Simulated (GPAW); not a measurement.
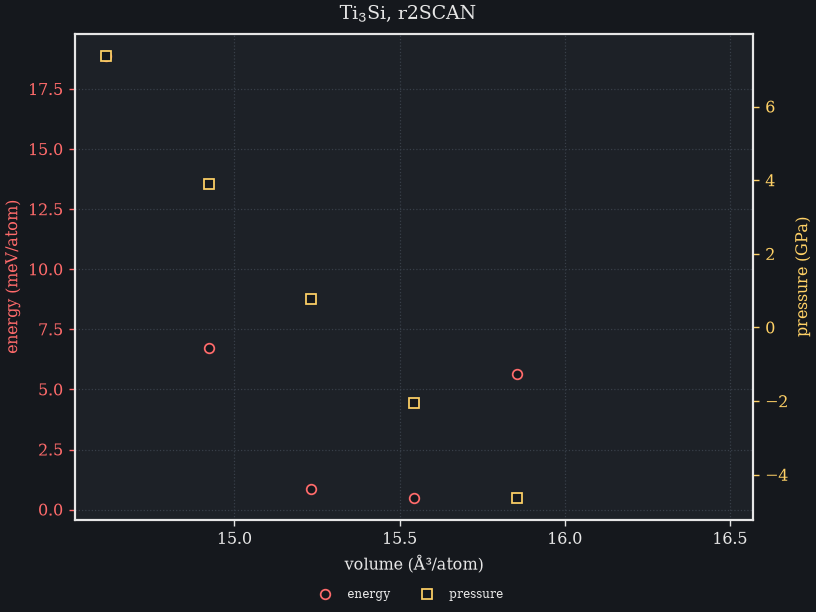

The figure shows the energy and pressure against volume for Ti₃Si, space group Fm-3m (No. 225).

Cell as given: a = 4.447 Å, b = 4.447 Å, c = 4.447 Å, α = 60.00°, β = 60.00°, γ = 60.00°; 4 atoms.

Method: PAW DFT in plane waves, on a grid or in atomic orbitals, no spin polarisation; energies at scaled volumes of the given cell, shape and fractions fixed, counted from the fit's minimum, third-order Birch-Murnaghan fit (GPAW 26.7.0). Level: r2SCAN.

- k mesh: 7×7×7
- occupations: Fermi–Dirac
- smearing width: 0.05 eV
- potentials: GPAW PAW data sets (gpaw data 1.2.1)
- wave cutoff: 600 eV
- program settings: basis pw

The points at volume 16.17 Å³/atom and 16.48 Å³/atom are left out of the plot. What values does the calculation give there?

```csv
volume (Å³/atom),energy (meV/atom),pressure (GPa)
16.17,15.73,-6.94
16.48,29.96,-9.04
```

Note: the fit and the printed pressures don't fully agree, or the minimum lies near the end of the range.

Cost: the r2SCAN equation of state behind this (4 atoms in its input) took 6.7 min (wall time) on one thread of AMD EPYC 9R45 (Zen 5). The host was shared, so the time is rough.
